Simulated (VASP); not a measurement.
# Bands of Rb₂Te along high-symmetry lines, by element

Rb₂Te (space group Fm3̄m, No. 225); a = 8.562 Å. Calculated in VASP with the LDA functional and spin–orbit coupling (6 × 6 × 6 k-points). The size of the dots shows how much of each state lies on each element, as shares of the weight projected on atoms.

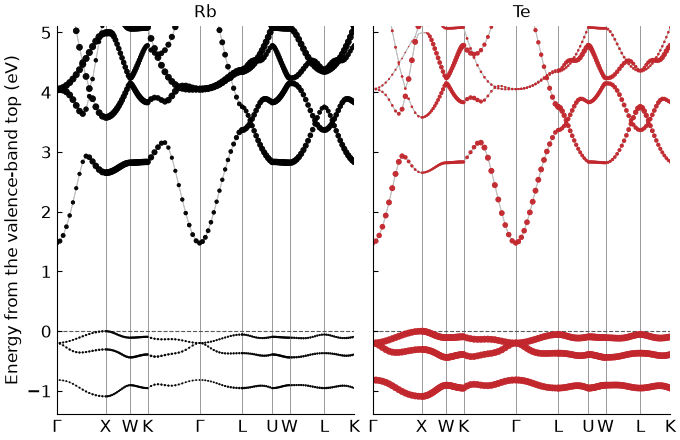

At the valence-band top, at X, 90 % of the weight lies on Te and 10 % on Rb. At the conduction-band bottom, at Γ, 52 % of the weight lies on Te and 48 % on Rb. Along this path the valence-band top lies at X and the conduction-band bottom at Γ. The gap between them is 1.48 eV and indirect; the smallest vertical gap is 1.67 eV, at Γ. Gaps from LDA tend to fall short of measured ones, often by a third or more. The run says nothing on whether this crystal structure is the stable one.

Measured cost: 2.3 min on 4 MPI ranks of Intel Xeon 6975P-C (Granite Rapids), shared host (VASP, SCF and bands, LDA, spin-orbit, Rb2Te, 3 atoms, k-mesh 6×6×6, cutoff 400 eV).
